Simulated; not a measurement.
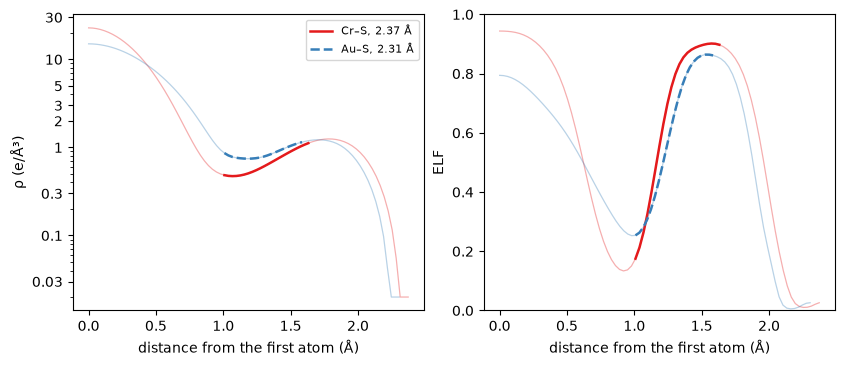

*CrAuS2. Valence charge density (pseudo) and electron localisation function along straight lines between neighbouring atoms. Thin, pale parts lie inside the atomic spheres.*

Space group R3m; computed pressure about 2 GPa in this cell; spin-polarised.

Theory: Kohn-Sham DFT of a periodic cell, PBE, built-in PAW.

Core electrons are frozen (PAW), and the valence fields are smoothed inside the atomic spheres.

> What can be read from the curves?

Cr–S (2.37 Å): ρ is about 0.51 e/Å³ halfway; the ELF peaks at about 0.90 in the valence shell of S, 0.8 Å from its nucleus, and is about 0.55 at the midpoint.
Au–S (2.31 Å): ρ is about 0.75 e/Å³ halfway; the ELF peaks at about 0.85 in the valence shell of S, 0.8 Å from its nucleus, and is about 0.40 at the midpoint.

Timing: the PBE single point behind this (4 atoms in its input) took 35 s of wall time on 2 threads of Intel Xeon at 2.7 GHz, with a peak memory of 0.59 GiB. The host was shared, so the time is rough. The program was a development build.
